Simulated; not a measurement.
## S_i (8-fold void) (−2) in a 54-atom cell of MgS (Fm-3m)

Wanted: the geometry of S_i (8-fold void) at charge −2 in MgS (Fm-3m), and the states that it brings. We take a cell of 54 host atoms with 1 S put in.

Method: plane-wave PAW DFT, PBEsol; relaxation and single points of a defect supercell at fixed charge in a uniform background.

## 1. Starting point

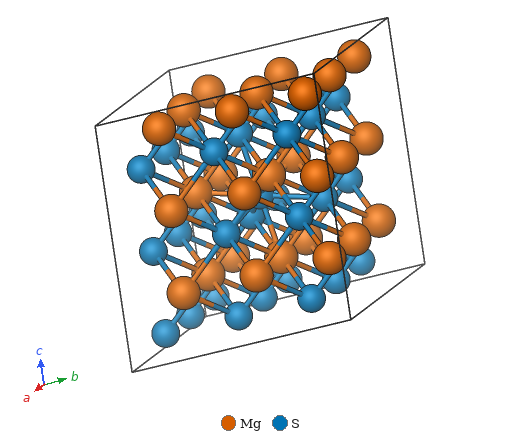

Start, viewed slightly off an axis; magnesium orange, sulfur blue. Bonds to atoms that aren't drawn are left out.

The cell holds 55 atoms: 27 Mg and 28 S. Cell: a = 10.992 Å, b = 10.992 Å, c = 10.992 Å, α = 60.0°, β = 60.0°, γ = 60.0°. It derives from MgS (space group Fm-3m). Nearest the centre at fractional (0.250, 0.250, 0.917): S55 at 0.00 Å, Mg25 at 2.24 Å, S2 at 2.24 Å, S12 at 2.24 Å, Mg19 at 2.24 Å, Mg7 at 2.24 Å, S24 at 2.24 Å, Mg29 at 2.24 Å. The cell carries charge −2.

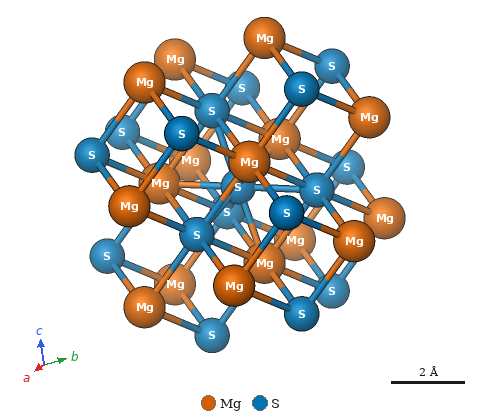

The atoms within 5 Å of the centre.

Structure file:

```xyz
55
Lattice="0.0000 7.7729 7.7729 7.7729 0.0000 7.7729 7.7729 7.7729 0.0000" Properties=species:S:1:pos:R:3 pbc="T T T"
Mg    0.0000    0.0000    0.0000
S     2.5910    2.5910    2.5910
Mg    2.5910    2.5910    0.0000
S     5.1819    5.1819    2.5910
Mg    5.1819    5.1819    0.0000
S     7.7729    7.7729    2.5910
Mg    2.5910    0.0000    2.5910
S     5.1819    2.5910    5.1819
Mg    5.1819    2.5910    2.5910
S     7.7729    5.1819    5.1819
Mg    7.7729    5.1819    2.5910
S    10.3638    7.7729    5.1819
Mg    5.1819    0.0000    5.1819
S     7.7729    2.5910    7.7729
Mg    7.7729    2.5910    5.1819
S    10.3638    5.1819    7.7729
Mg   10.3638    5.1819    5.1819
S    12.9548    7.7729    7.7729
Mg    0.0000    2.5910    2.5910
S     2.5910    5.1819    5.1819
Mg    2.5910    5.1819    2.5910
S     5.1819    7.7729    5.1819
Mg    5.1819    7.7729    2.5910
S     7.7729   10.3638    5.1819
Mg    2.5910    2.5910    5.1819
S     5.1819    5.1819    7.7729
Mg    5.1819    5.1819    5.1819
S     7.7729    7.7729    7.7729
Mg    7.7729    7.7729    5.1819
S    10.3638   10.3638    7.7729
Mg    5.1819    2.5910    7.7729
S     7.7729    5.1819   10.3638
Mg    7.7729    5.1819    7.7729
S    10.3638    7.7729   10.3638
Mg   10.3638    7.7729    7.7729
S    12.9548   10.3638   10.3638
Mg    0.0000    5.1819    5.1819
S     2.5910    7.7729    7.7729
Mg    2.5910    7.7729    5.1819
S     5.1819   10.3638    7.7729
Mg    5.1819   10.3638    5.1819
S     7.7729   12.9548    7.7729
Mg    2.5910    5.1819    7.7729
S     5.1819    7.7729   10.3638
Mg    5.1819    7.7729    7.7729
S     7.7729   10.3638   10.3638
Mg    7.7729   10.3638    7.7729
S    10.3638   12.9548   10.3638
Mg    5.1819    5.1819   10.3638
S     7.7729    7.7729   12.9548
Mg    7.7729    7.7729   10.3638
S    10.3638   10.3638   12.9548
Mg   10.3638   10.3638   10.3638
S    12.9548   12.9548   12.9548
S     9.0683    9.0683    3.8864
```

The host's dielectric constants go in as inputs: 5.53 for the electrons alone, 14.81 with the ions, from a response run on this crystal (DFPT, PBEsol) at that run's own cell.

The cell's shortest repeat is 11.0 Å.

## 2. Geometry, PBEsol

Random displacements of about 0.05 Å break the site symmetry at the start, so that the relaxation can reach a distorted minimum if there is one. Forces are taken at one point at (¼, ¼, ¼). The cell holds 2 electrons more than the neutral one, with a uniform background that keeps it neutral on the whole.

qm2.relax/input.yaml

```yaml
crystal:
  lattice:
    - [0.0, 2.59095128, 2.59095128]
    - [2.59095128, 0.0, 2.59095128]
    - [2.59095128, 2.59095128, 0.0]
  atoms:
    - { symbol: Mg, position: [0.0, 0.0, 0.0] }
    - { symbol: S, position: [0.5, 0.5, 0.5] }
  supercell: [3, 3, 3]
  defects: [{ interstitial: { symbol: S, position: [0.25, 0.25, 0.916667] } }]
total_charge: -2
basis:
  ecutwfc: 420
  xc_grid: 2
hamiltonian:
  xc: pbesol
kpoints:
  mp_grid: { grid: [1, 1, 1], shift: [0.25, 0.25, 0.25] }
scf:
  occupations: { method: fixed }
  max_iter: 60
output:
  forces: true
  charged_corrections: { epsilon: 5.53, static_epsilon: 14.81 }
relax:
  f_tol: 0.02
  max_steps: 80
  random_displacement: { amplitude: 0.05, seed: 8958 }
checkpoint:
  write: "../qm2.relax.run"
  compress: false
  write_wavefunctions: true
  write_every: 100000
```

On the command line:

```console
$ dft run input.yaml --threads 4 --pin off --max-ram 7536MiB --backend cpu --events-out ev --progress --plain --runs-dir out
```

Numbers of over 12 decimals in the logs are rounded to 6 here.

Output:

```text
[... repeated set-up lines and file paths are left out, and long positions are rounded to six places ...]
Engine: dft, aarch64-unknown-linux-gnu
Pseudopotentials: kind: paw
Pseudopotential: Mg, paw, valence charge 10, recommended cutoff 420 eV (normal), Mg.paw
Pseudopotential: S, paw, valence charge 6, recommended cutoff 420 eV (normal), S.paw
Functional definition: PBEsol
  exchange = pbesol_x
  correlation = pbesol_c
Crystal: 55 atoms, lattice volume = 939.229 Å³
Basis set: ecut = 420 eV, 18197 PW (Γ), exchange–correlation on 150×150×150 points (8 copies of the dense FFT grid, shifted against one another)
Bands: 275, of which v1, the nominal top of the filled ones, is band 220 counted from 1 (219 counted from 0)
Symmetry: 1 space group operations
k-points: 1
Non-local potential: Mg, projectors of the file, l = 0: 3, l = 1: 2, l = 2: 1
Non-local potential: S, projectors of the file, l = 0: 2, l = 1: 2, l = 2: 2
PAW form: soft (Blöchl's): semilocal exchange-correlation on the pseudo side does not see the compensation charge
PAW frozen core: Mg, regenerated for the run's functional, and the local potential with it (the file was generated under x = pbe(κ = 0.804, μ = 0.219515), c = pbe(β = 0.066725))
PAW frozen core: S, regenerated for the run's functional, and the local potential with it (the file was generated under x = pbe(κ = 0.804, μ = 0.219515), c = pbe(β = 0.066725))
PAW one-centre angular grid: Mg, 110 points (default); XC on 64 Gauss nodes
PAW one-centre angular grid: S, 110 points (default); XC on 64 Gauss nodes
Initial density: superposition of atomic densities (neutral atoms scaled as one to the charged cell's electrons: chi_scale 0, normalization atom), corrected by the library's trained network
Initial wavefunctions: pseudopotential atomic-orbital guess
Functional: x = pbesol(κ = 0.804, μ = 0.123457), c = pbesol(β = 0.046)
SCF iter   1: F=—  HF=-76453.001825 eV  |F-HF|=—  |Δ(HF+E_count)|=         —  Δρ=1.23e-2  dr2=1.50e0  ethr=1.77e-3  ⟨swp⟩=4.0  Hψ=934  notcnv=0  defer=53
preconditioner: auto → Resta (q_TF=auto, 2.404 Å⁻¹)  ε∞=4.0  [insulator: Δε(μ)=1.469 eV  Ē_g=10.486 eV  n_scr=228 (ndim 8)  ℏωp=18.1 eV  f_vac=0.000  ε∞_Penn≈4.0]
SCF iter   2: F=—  HF=-76452.516042 eV  |F-HF|=—  |Δ(HF+E_count)|=   4.86e-1  Δρ=5.66e-3  dr2=3.26e-1  ethr=3.41e-4  ⟨swp⟩=4.0  Hψ=493  notcnv=0  defer=53
SCF iter   3: F=—  HF=-76452.407927 eV  |F-HF|=—  |Δ(HF+E_count)|=   1.08e-1  Δρ=1.49e-3  dr2=4.65e-2  ethr=7.42e-5  ⟨swp⟩=4.0  Hψ=370  notcnv=0  defer=53
SCF iter   4: F=—  HF=-76452.398005 eV  |F-HF|=—  |Δ(HF+E_count)|=   9.92e-3  Δρ=5.04e-4  dr2=4.98e-3  ethr=1.06e-5  ⟨swp⟩=4.0  Hψ=317  notcnv=0  defer=53
SCF iter   5: F=—  HF=-76452.396998 eV  |F-HF|=—  |Δ(HF+E_count)|=   1.01e-3  Δρ=1.46e-4  dr2=1.69e-4  ethr=1.13e-6  ⟨swp⟩=2.0  Hψ=389  notcnv=0  defer=53
SCF iter   6: F=-76452.397018 eV  HF=-76452.397021 eV  |F-HF|=2.21e-6  |Δ(HF+E_count)|=   2.26e-5  Δρ=2.51e-5  dr2=6.67e-6  ethr=2.27e-9  ⟨swp⟩=5.0  Hψ=1043  notcnv=0
SCF 1 converged in 6 iterations: F = -76452.397018 eV  dr2 = 6.67e-6
  greatest PAW one-centre occupation: 1.000 electrons in one spin orbital (limit 2), on the Mg atom at site 28 (counted from 0), in its partial waves of l = 0
relax step   1: F+E_penalty+E_count = -76452.39701837 eV  Δ(F+E_penalty+E_count) = +0.000e0 eV  max|allowed force component| = 3.126e0 eV/Å  Δτ_max = 0.0000 Å  (6 SCF iters, dr2 threshold 1.00e-5 eV, accepted)
[... the SCF cycles and remarks between the steps are left out from here to the last step ...]
relax step   2: F+E_penalty+E_count = -76456.19353931 eV  Δ(F+E_penalty+E_count) = -3.797e0 eV  max|allowed force component| = 1.931e0 eV/Å  Δτ_max = 0.1963 Å  (5 SCF iters, dr2 threshold 1.00e-4 eV, accepted)
relax step   3: F+E_penalty+E_count = -76457.88846452 eV  Δ(F+E_penalty+E_count) = -1.695e0 eV  max|allowed force component| = 6.672e-1 eV/Å  Δτ_max = 0.1986 Å  (5 SCF iters, dr2 threshold 1.00e-4 eV, accepted)
relax step   4: F+E_penalty+E_count = -76458.16061601 eV  Δ(F+E_penalty+E_count) = -2.722e-1 eV  max|allowed force component| = 1.486e-1 eV/Å  Δτ_max = 0.1530 Å  (5 SCF iters, dr2 threshold 5.31e-5 eV, accepted)
relax step   5: F+E_penalty+E_count = -76458.07523070 eV  Δ(F+E_penalty+E_count) = +8.539e-2 eV  max|allowed force component| = 8.099e-1 eV/Å  Δτ_max = 0.2000 Å  (6 SCF iters, dr2 threshold 1.38e-6 eV, rejected (line search))
relax step   6: F+E_penalty+E_count = -76458.19704158 eV  Δ(F+E_penalty+E_count) = -3.643e-2 eV  max|allowed force component| = 3.737e-2 eV/Å  Δτ_max = 0.0707 Å  (6 SCF iters, accepted)
relax step   7: F+E_penalty+E_count = -76458.19910786 eV  Δ(F+E_penalty+E_count) = -2.066e-3 eV  max|allowed force component| = 3.434e-2 eV/Å  Δτ_max = 0.0071 Å  (5 SCF iters, accepted)
relax step   8: F+E_penalty+E_count = -76458.19623081 eV  Δ(F+E_penalty+E_count) = +2.877e-3 eV  max|allowed force component| = 1.467e-1 eV/Å  Δτ_max = 0.0609 Å  (6 SCF iters, rejected (line search))
SCF iter   1: F=—  HF=-76458.201114 eV  |F-HF|=—  |Δ(HF+E_count)|=         —  Δρ=8.45e-4  dr2=3.94e-3  ethr=1.10e-5  ⟨swp⟩=6.0  Hψ=557  notcnv=0  defer=52
SCF iter   2: F=—  HF=-76458.200856 eV  |F-HF|=—  |Δ(HF+E_count)|=   2.58e-4  Δρ=4.63e-4  dr2=1.15e-3  ethr=8.94e-7  ⟨swp⟩=2.0  Hψ=407  notcnv=0  defer=52
SCF iter   3: F=—  HF=-76458.200845 eV  |F-HF|=—  |Δ(HF+E_count)|=   1.04e-5  Δρ=4.59e-5  dr2=2.03e-5  ethr=2.60e-7  ⟨swp⟩=2.0  Hψ=421  notcnv=0  defer=52
SCF iter   4: F=—  HF=-76458.200707 eV  |F-HF|=—  |Δ(HF+E_count)|=   1.39e-4  Δρ=1.07e-5  dr2=1.36e-6  ethr=4.61e-9  ⟨swp⟩=2.0  Hψ=421  notcnv=0  defer=48
SCF iter   5: F=—  HF=-76458.200706 eV  |F-HF|=—  |Δ(HF+E_count)|=   6.10e-8  Δρ=2.57e-6  dr2=1.13e-7  ethr=2.27e-11  ⟨swp⟩=5.0  Hψ=882  notcnv=0
SCF iter   6: F=-76458.200706 eV  HF=-76458.200706 eV  |F-HF|=1.59e-9  |Δ(HF+E_count)|=   8.92e-9  Δρ=6.61e-7  dr2=5.62e-9  ethr=2.27e-11  ⟨swp⟩=4.0  Hψ=793  notcnv=0
SCF 9 converged in 6 iterations: F = -76458.200706 eV  dr2 = 5.62e-9
relax step   9: F+E_penalty+E_count = -76458.20070645 eV  Δ(F+E_penalty+E_count) = -1.599e-3 eV  max|allowed force component| = 1.995e-2 eV/Å  Δτ_max = 0.0305 Å  (6 SCF iters, accepted)
NSCF: frozen V_eff on 1 k-points
the band table was solved once a step of the walk had ended and its energy, with any forces and stress, was formed, with the checks that follow a solve (1145 applications of the Hamiltonian). They found nothing against the state; [...]
SCF converged after 6 iterations
Free energy (F): -76458.200706 eV
Harris-Foulkes:  -76458.200706 eV  (|F-HF|=1.59e-9)
Internal energy: -76458.200706 eV  (E = F + TS)
E sigma→0 (E₀):  -76458.200706 eV
Fermi energy:    8.351712 eV
--- Per-component energies (eV) ---
  E_band       = -8746.620290
  E_kinetic    = 5171.056175
  E_local      = -44845.826857  (includes V_loc(G=0)·N_el)
  E_nonlocal   = 3389.785502
  E_hartree    = 15978.628965
  E_xc         = -3543.197145
  E_vxc        = -3552.711662  (∫ρ·V_xc dr)
  E_paw        = -23954.428856  (= ΣΔE_a)
  E_vpaw       = -866.181159  (= ΣTr[D̂ρ^β])
  E_aug_tail   = -0.000056  (compensation charges beyond the density's cutoff)
  E_ewald      = -28657.542297
  E_core_change = 3.323862  (= ΣΔE_core)
  E_smearing   = -0.000000  (= −TS)
  E_closure    = -0.000000  (closes the sum)
  E_deformation_potential = -27.818750  (in the stress; not in F)
  Σ components = -76458.200706   (vs F -76458.200706, Δ=0.00e0)
--- Forces (eV/Å), atoms counted from 1 ---
  atom   1  Mg    -0.00353352    -0.00206299    -0.00678169
  atom   2  S      0.01361553     0.01355504     0.01213683
  [... 3 atoms left out ...]
  atom   6  S      0.01696558     0.01049000     0.01897866
  atom   7  Mg    -0.01650083    -0.00032720    -0.00418638
  [... 1 atom left out ...]
  atom   9  Mg    -0.00427163    -0.00287345     0.00183369
  [... 2 atoms left out ...]
  atom  12  S      0.01575465    -0.00127097     0.00984480
  [... 6 atoms left out ...]
  atom  19  Mg     0.00142551    -0.01624498    -0.00259501
  [... 4 atoms left out ...]
  atom  24  S      0.00727932     0.00930793     0.00523576
  atom  25  Mg     0.00589999     0.00177990     0.00998280
  [... 3 atoms left out ...]
  atom  29  Mg    -0.00371832     0.00616935    -0.00739597
  [... 25 atoms left out ...]
  atom  55  S     -0.01968760    -0.01249660    -0.01994598
  max |Σ_I F_I| component: 1.32e-5 eV/Å
--- Charged-cell corrections in eV (Makov–Payne, q = -2.000 e, ε = 14.810) ---
  F (periodic)     = -76458.200706  (uncorrected; the corrections below are reported, never added to it)
  E_corr1          = +0.573512  (monopole, q²α_M/2εL)
  F Makov-Payne    = -76457.627194  (F + E_corr1; no measured alignment; for a localised charge, not one spread in a band: unchecked)
  no potential alignment in this run, which stands beside a crystal: run the host's input off dft write-host-input, and read the two finished runs by dft place-levels (neither reads a slab, a wire or a sheet, whose cell leaves a vacuum)
--- Band table (eV) ---
  k-point 0: bands = ["-67.9821", "-67.9817", "-67.9808", "-67.9590", [... 267 left out ...] "13.9475", "14.0629", "14.1659", "14.1664"]
--- Relaxed structure (9 steps of the walk, 7 accepted, 0 SCFs on fresh bases) ---
  F+E_penalty+E_count = -76458.20070645 eV   max|allowed force component| = 1.995e-2 eV/Å
  atoms:
    - { symbol: Mg, position: [-0.000488, -0.000694, -0.003023] }
    - { symbol: S, position: [0.144715, 0.144675, 0.220170] }
    [... 3 atoms left out ...]
    - { symbol: S, position: [0.151642, 0.151197, 0.816881] }
    - { symbol: Mg, position: [-0.005498, 0.336743, 0.002416] }
    [... 1 atom left out ...]
    - { symbol: Mg, position: [-0.001188, 0.329055, 0.337720] }
    [... 2 atoms left out ...]
    - { symbol: S, position: [0.144925, 0.554354, 0.810229] }
    [... 6 atoms left out ...]
    - { symbol: Mg, position: [0.337096, -0.005799, 0.002151] }
    [... 4 atoms left out ...]
    - { symbol: S, position: [0.554743, 0.144525, 0.810722] }
    - { symbol: Mg, position: [0.341314, 0.340427, 0.006886] }
    [... 3 atoms left out ...]
    - { symbol: Mg, position: [0.335720, 0.337009, 0.660012] }
    [... 25 atoms left out ...]
    - { symbol: S, position: [0.255705, 0.255396, 0.921126] }
```

The job ended after 94 s (4 threads of Arm Neoverse V1, shared host; peak memory 1.7 GiB).

Relaxation path:

```tsv
step	energy less that of the first step (eV)	largest force component (eV/Å)
1	0.0000	3.1262
2	-3.7965	1.9310
3	-5.4914	0.6672
4	-5.7636	0.1486
5	-5.6782	0.8099
6	-5.8000	0.0374
7	-5.8021	0.0343
8	-5.7992	0.1467
9	-5.8037	0.0199
```

Relaxation steps 5, 8 were tried and not accepted.

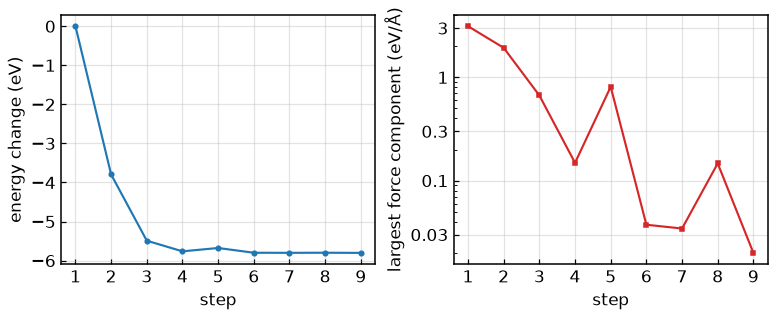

Energy and largest force along the relaxation.

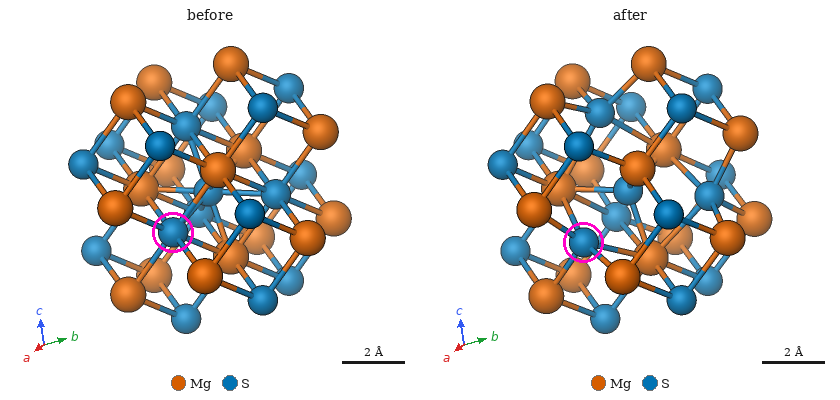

Before and after: the atoms that start within 5 Å of the centre. S24, which moves most, is ringed if it is among them.

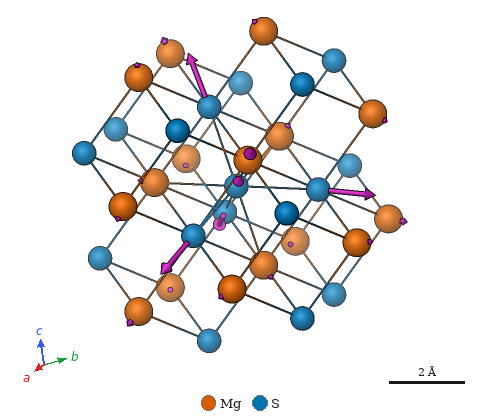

Displacements in the relaxation from the typed sites near the centre, exaggerated, the mean shift taken out; the longest in the cell stands for 0.49 Å.

The atoms that moved most (Å, from the sites as typed, ahead of the random displacement, the mean shift of all atoms taken out):

```tsv
atom	dx	dy	dz	length
S24	-0.343	0.253	0.250	0.494
S2	0.250	0.249	-0.345	0.493
S12	0.248	-0.345	0.250	0.493
S6	-0.243	-0.241	-0.240	0.418
Mg25	0.114	0.119	0.114	0.200
S55	0.082	0.083	0.083	0.143
Mg17	0.030	-0.071	0.029	0.083
Mg3	0.028	0.028	-0.071	0.081
```

The largest force component ends at 0.0199 eV/Å, within the tolerance of 0.02 eV/Å. The energy fell by 5.80 eV, counted from the randomly displaced start.

Neighbours of S55 at the end:

```tsv
atom	distance (Å)
Mg25	2.301
Mg29	2.347
Mg7	2.347
Mg19	2.347
S12	2.692
S24	2.692
S2	2.692
S6	2.805
```

(Part 1 of 2 ends here.)

[Logs are printed without paths, hosts, clocks, repeated set-up lines and the standing remarks that a program may print on its own settings, such as how far it seeks lower states.]

[Hosts, paths, dates, database ids (printed as entryN), source tags and the programs' standing remarks are cut or masked in the printed files.]

[A defect's name tells the site on which it was built; relaxed atoms can leave that site.]

[For some hosts the program warned that the k-mesh of the response run may be too coarse for force constants and the static dielectric constant; such warnings are not shown here.]
